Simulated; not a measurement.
**Single-point calculation, with input and output: HfB**

The run: single-point calculation of HfB (2 atoms in the cell). Method and program: DFT PBEsol, scalar-relativistic, plane waves, PAW, no spin polarisation.

The structure derives from an entry of the Crystallography Open Database. It belongs to a series of runs on one base structure; here: all B atoms moved -0.300 Å, as atom 2 along Cartesian [1 1 1]. Figures and captions count atoms from 1; the log counts them from 0 in places.

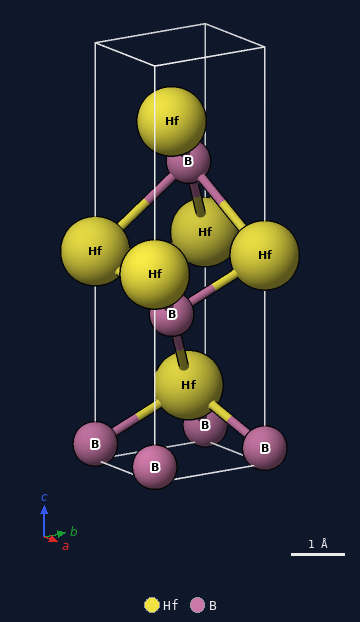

*The structure (ball-and-stick view of the cell 3 times as large as that of the calculation, set on its symmetry axes, seen slightly off an axis). An atom can appear more than once, as a periodic image.*

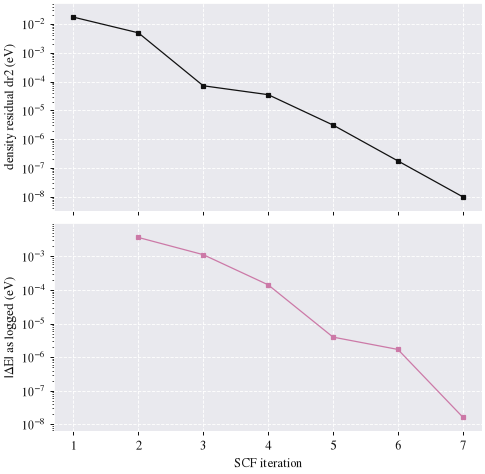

*Convergence of the self-consistent field: density residual dr2 and size of the energy change against the SCF iteration.*

The residual falls at every step.

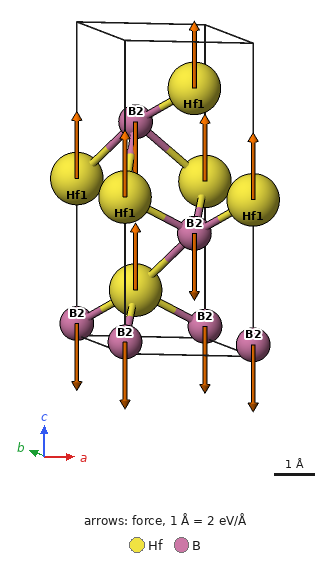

*Forces on the atoms as orange arrows (ball-and-stick view of the cell 3 times as large as that of the calculation, set on its symmetry axes, seen slightly off an axis; atoms are numbered from 1 in the order of the input).*

The largest act on Hf1 (3.47 eV/Å); B2 (3.47 eV/Å). The geometry is not a stationary point of this energy.

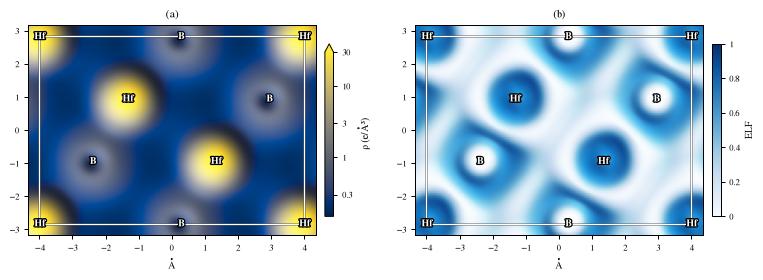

*(a) valence charge density (pseudo); (b) electron localisation function on the (110) plane of the conventional cell.*

Atoms in the plane: Hf and B. Hf–B (2.15 Å): the density is about 0.71 e/Å³ at the midpoint, with its minimum of 0.6 e/Å³ about 1.2 Å from Hf; the ELF peaks at about 0.70 in the valence shell of B, 0.7 Å from its nucleus, and drops to about 0.30 between the two atoms; no shared pair; the contact is polar. Away from the nuclei the density in this plane falls to 0.15 e/Å³ at its lowest. The strong features right at Hf lie inside the PAW spheres (semicore, d or f shells) and say nothing about bonding. Core electrons are frozen (PAW), so the fields are smoothed inside the atomic spheres.

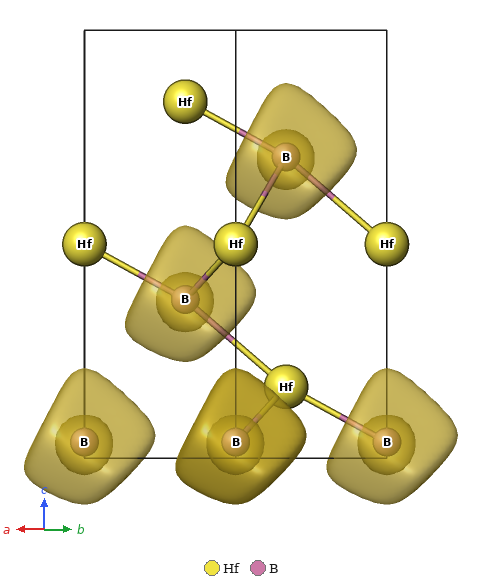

*Isosurface of the electron localisation function at 0.55 (yellow), seen along [110]. Core shells and regions of very low density are left out. Sticks mark near contacts. The outline is the cell set on symmetry axes.*

Along the contacts the grid gives the following. Hf–B (2.15 Å): the ELF peaks at about 0.70 in the valence shell of B, 0.7 Å from its nucleus, and drops to about 0.30 between the two atoms; a polar contact without a shared pair, in a metal.

The input that produced these results follows, with the program's output.

Input:
```yaml
crystal:
  lattice:
    - [0.0, 2.31, 2.31]
    - [2.31, 0.0, 2.31]
    - [2.31, 2.31, 0.0]
  atoms:
    - { symbol: Hf, position: [0.5, 0.5, 0.5] }
    - { symbol: B, position: [-0.0374902772, -0.0374902772, -0.0374902772] }
basis:
  ecutwfc: 420
kpoints:
  mp_grid: { grid: [18, 18, 18] }
hamiltonian:
  xc: pbesol
scf:
  occupations: { method: gaussian, width: 0.15 }
output:
  forces: true
  stress: true
  eigenvalues: true
  write_density: true
  write_potential: true
  elf: true
  volumetric_format: npy
```

Launch command:
```bash
dft run input.yaml --threads 1 --pin off --max-ram 2560MiB --backend cpu --events-out ev --progress --plain --runs-dir out
```

The program's output:
```
Engine: dft, aarch64-unknown-linux-gnu
Pseudopotentials: kind: paw
Pseudopotential: Hf, paw, valence charge 26, recommended cutoff 420 eV (normal), Hf.paw
Pseudopotential: B, paw, valence charge 3, recommended cutoff 420 eV (normal), B.paw
Functional definition: PBEsol
  exchange = pbesol_x
  correlation = pbesol_c
Crystal: 2 atoms, lattice volume = 24.653 Å³
Basis set: ecut = 420 eV, 531 PW (Γ), exchange–correlation on 48×48×48 points (8 copies of the dense FFT grid, shifted against one another)
Bands: 19, of which v1, the nominal top of the filled ones, is band 15 counted from 1 (14 counted from 0)
Symmetry: 6 space group operations
Space group: R3m (ITA 160), of the structure as read, at distance tolerance 2.9e-5 Å
k-points: 580 of 5832 (time reversal used)
Non-local potential: Hf, projectors of the file, l = 0: 3, l = 1: 2, l = 2: 2, l = 3: 3
Non-local potential: B, projectors of the file, l = 0: 2, l = 1: 2, l = 2: 1
PAW form: soft (Blöchl's): semilocal exchange-correlation on the pseudo side does not see the compensation charge
PAW frozen core: Hf, regenerated for the run's functional, and the local potential with it (the file was generated under x = pbe(κ = 0.804, μ = 0.2195149727645171), c = pbe(β = 0.06672455060314922))
PAW frozen core: B, regenerated for the run's functional, and the local potential with it (the file was generated under x = pbe(κ = 0.804, μ = 0.2195149727645171), c = pbe(β = 0.06672455060314922))
PAW one-centre angular grid: Hf, 590 points (default); XC on 64 Gauss nodes
PAW one-centre angular grid: B, 110 points (default); XC on 64 Gauss nodes
Initial density: superposition of atomic densities (neutral atoms: chi_scale 0, normalization atom), corrected by the library's trained network
Initial wavefunctions: pseudopotential atomic-orbital guess
Functional: x = pbesol(κ = 0.804, μ = 0.12345679012345678), c = pbesol(β = 0.046)
SCF iter   1: F=—  HF=-15750.868394 eV  |F-HF|=—  |Δ(HF+E_count)|=         —  Δρ=7.59e-3  dr2=1.73e-2  ethr=1.77e-3  ⟨swp⟩=4.9  Hψ=46565  notcnv=0
preconditioner: auto → Kerker (q_TF=auto, 2.803 Å⁻¹)  [metal: Δε(μ)=0.006 eV  Ē_g=18.105 eV  σ=0.150 eV  W_gap=0.02  n_scr=14 (ndim 8)  ℏωp=38.9 eV  f_vac=0.000  D(μ)=0.96/eV (n_scr^D=8)]
SCF iter   2: F=—  HF=-15750.864719 eV  |F-HF|=—  |Δ(HF+E_count)|=   3.68e-3  Δρ=4.17e-3  dr2=4.94e-3  ethr=5.97e-5  ⟨swp⟩=1.2  Hψ=15870  notcnv=0
SCF iter   3: F=—  HF=-15750.863592 eV  |F-HF|=—  |Δ(HF+E_count)|=   1.13e-3  Δρ=6.32e-4  dr2=7.16e-5  ethr=1.70e-5  ⟨swp⟩=2.1  Hψ=16473  notcnv=0
SCF iter   4: F=—  HF=-15750.863450 eV  |F-HF|=—  |Δ(HF+E_count)|=   1.43e-4  Δρ=4.27e-4  dr2=3.52e-5  ethr=2.47e-7  ⟨swp⟩=2.7  Hψ=20444  notcnv=0
SCF iter   5: F=—  HF=-15750.863446 eV  |F-HF|=—  |Δ(HF+E_count)|=   3.96e-6  Δρ=1.09e-4  dr2=3.10e-6  ethr=1.21e-7  ⟨swp⟩=2.0  Hψ=12219  notcnv=0
SCF iter   6: F=—  HF=-15750.863444 eV  |F-HF|=—  |Δ(HF+E_count)|=   1.70e-6  Δρ=3.04e-5  dr2=1.76e-7  ethr=1.07e-8  ⟨swp⟩=2.0  Hψ=19325  notcnv=0
SCF iter   7: F=-15750.863444 eV  HF=-15750.863444 eV  |F-HF|=3.32e-8  |Δ(HF+E_count)|=   1.64e-8  Δρ=5.85e-6  dr2=9.97e-9  ethr=3.45e-10  ⟨swp⟩=9.5  Hψ=77697  notcnv=0
SCF 1 converged in 7 iterations: F = -15750.863444 eV  dr2 = 9.97e-9
  Residual-converged pass: ⟨swp⟩=1.0  Hψ=13364  notcnv=0  max |occ|·‖R‖ = 7.1e-9 eV (tolerance 1.0e-8 eV)  dr2=9.97e-9  dr2_onsite=3.07e-8  max |Δocc| = 6.7e-11
  greatest PAW one-centre occupation: 0.998 electrons in one spin orbital (limit 2), on the Hf atom at site 0 (counted from 0), in its partial waves of l = 3
SCF converged after 7 iterations
Free energy (F): -15750.863444 eV
Harris-Foulkes:  -15750.863444 eV  (|F-HF|=3.32e-8)
Internal energy: -15750.852586 eV  (E = F + TS)
E sigma→0 (E₀):  -15750.858015 eV
Entropy (-TS):   -0.010858 eV (-5.429 meV/atom)
Fermi energy:    19.596016 eV
--- Per-component energies (eV) ---
  E_band       = 116.866143
  E_kinetic    = 480.617637
  E_local      = -5036.528400  (includes V_loc(G=0)·N_el)
  E_nonlocal   = -1223.677999
  E_hartree    = 2396.895498
  E_xc         = -332.969464
  E_vxc        = -308.363514  (∫ρ·V_xc dr)
  E_paw        = -6885.443866  (= ΣΔE_a)
  E_vpaw       = 1411.024592  (= ΣTr[D̂ρ^β])
  E_aug_tail   = -0.000004  (compensation charges beyond the density's cutoff)
  E_ewald      = -5151.011791
  E_core_change = 1.265803  (= ΣΔE_core)
  E_smearing   = -0.010858  (= −TS)
  E_closure    = 0.000000  (closes the sum)
  Σ components = -15750.863444   (vs F -15750.863444, Δ=0.00e0)
--- Forces (eV/Å), atoms counted from 1 ---
  atom   1  Hf    -2.00164396    -2.00164396    -2.00164396
  atom   2  B      2.00163756     2.00163756     2.00163756
  max |Σ_I F_I| component: 6.40e-6 eV/Å
--- Stress (GPa, compression-positive) ---
       29.720725      -4.410787      -4.410787
       -4.410787      29.720725      -4.410787
       -4.410787      -4.410787      29.720725
  P = ⅓ Tr σ = 29.7207 GPa (297.207 kbar)
--- Band table (eV; the first three rows and the last of 580) ---
  k-point 0: bands = ["-40.3496", "-8.8838", "-8.8838", "-8.8600", "9.5964", "9.6582", "9.6582", "9.6591", "9.7501", "9.7501", "9.7531", "10.0833", "20.5326", "20.9155", "20.9155", "22.5531", "22.5531", "25.2924", "25.7359"]
  k-point 1: bands = ["-40.3482", "-8.9068", "-8.8864", "-8.8635", "9.6072", "9.6578", "9.6601", "9.6605", "9.7481", "9.7496", "9.7517", "10.1650", "20.2745", "20.8897", "20.9965", "22.3894", "22.5540", "24.6851", "26.1019"]
  k-point 2: bands = ["-40.3442", "-8.9745", "-8.8939", "-8.8715", "9.6273", "9.6572", "9.6650", "9.6654", "9.7424", "9.7446", "9.7510", "10.4156", "19.7402", "20.7010", "21.0367", "22.2234", "22.4627", "24.3014", "26.9780"]
  k-point 579: bands = ["-40.3041", "-9.5817", "-8.9621", "-8.9621", "9.6171", "9.6837", "9.6837", "9.7126", "9.7312", "9.7312", "9.7558", "14.1201", "15.8958", "17.9360", "17.9360", "25.9701", "25.9701", "27.2061", "28.2775"]
```

Key numbers:

| quantity | value |
| --- | --- |
| outcome | converged |
| space group (tolerance 0.01 Å) | R3m (160) |
| electrons treated | 29 |
| free energy | −15750.8634 eV |
| Fermi energy | 19.596 eV |
| gap on the k-point mesh | none (metallic) |
| pressure | 29.72 GPa |
| largest force (length of the vector) | 3.467 eV/Å |
| hardware | 1 thread of Arm Neoverse V1, 24 GiB of memory available, shared host |
| wall time | 37 s |
| peak memory | 0.55 GiB |

Spin–orbit coupling is left out, which matters for Hf. The cell is under a pressure of 30 GPa at this level, so it is not at its equilibrium volume.
